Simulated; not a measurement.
# GaN (F-43m): ε0 across the axis, mean against strain, fitted and tested on a withheld row

System: GaN (F-43m), 1 N and 1 Ga in the cell. From the study “GaN (F-43m) under biaxial strain in the (001) plane”.

Method: DFT LDA, scalar-relativistic, plane waves, PAW; PAW set soft_1. Settings shared by all rows: cutoff 420 eV. The PAW files were made for PBE; the program adapts parts of them to the functional of the run, but their partial waves stay those of PBE, an approximation that was not tested in this session. Only the zone centre was solved, so an instability at another wavevector cannot show here.

Stress is positive in compression; energies are extrapolated to zero smearing, and E0 is that at rest; the axis is the normal of the plane; the edges not held and the atoms are relaxed in each cell.

The table, with one value held back:

```
strain (%)  ε0 across the axis, mean
        -4                     9.623
        -3                     9.710
        -2                     9.814
        -1                     9.939
         0                    10.088
         1                         ?
         2                    10.462
         3                    10.691
         4                    10.953
```

**Question.** Choose a law, fit it, and give the withheld ε0 across the axis, mean (strain = 1 %).

**Law.** No simple law fixes how ε0 follows the strain; it is smooth while the state stays the same, so a cubic is fitted. In symbols, ε0 = c0 + c1 x + c2 x² + c3 x³, x in %.

**Fit.** Least squares on 8 rows gives c0 = 10.0878, c1 = 0.16041, c2 = 0.012517 and c3 = 3.6224e-4.

```
strain (%)  computed      fit  computed − fit
        -4     9.623   9.6232         -0.0002
        -3     9.710   9.7094          0.0006
        -2     9.814   9.8142         -0.0002
        -1     9.939   9.9395         -0.0005
         0    10.088  10.0878          0.0002
         2    10.462  10.4616          0.0004
         3    10.691  10.6915         -0.0005
         4    10.953  10.9529          0.0001
```

At zero strain ε0 changes by 1.59 % for each percent of strain.

**Prediction.** At strain = 1 % the law predicts 10.2611. The computed value is 10.261, within one unit of its last digit of the prediction. The row lies between fitted rows, so this is an interpolation. The miss is of the size of the rounding of the printed values.

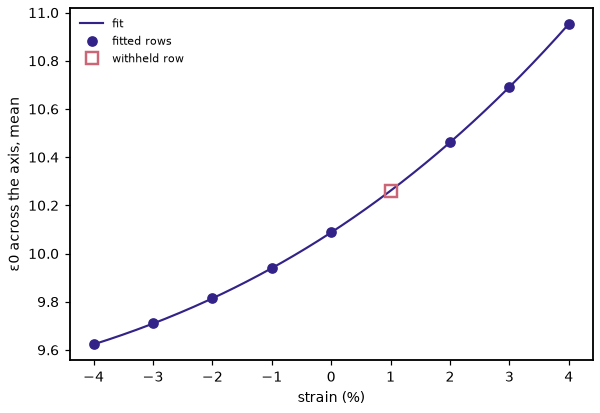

The rows, the fitted law and the withheld row.

Wall times in the study that this comes from, which may hold more runs than are used here (LDA, GaN, 2 atoms, cutoff 420 eV), all on 4 threads of Intel Xeon at 2.70GHz, shared host:

| run | k-mesh | runs | wall time |
| --- | --- | --- | --- |
| cell relaxation | 10×10×10 | 1 | 7.2 s |
| cell relaxation | 12×12×12 | 9 | 2.4 to 18 s each |
| DFPT phonons | 12×12×12 | 9 | 28 to 87 s each |

[Logs are printed without paths, hosts, clocks, repeated set-up lines and the standing remarks that a program may print on its own settings, such as how far it seeks lower states.]

[Hosts, paths, dates, database ids (printed as entryN), source tags and the programs' standing remarks are cut or masked in the printed files.]
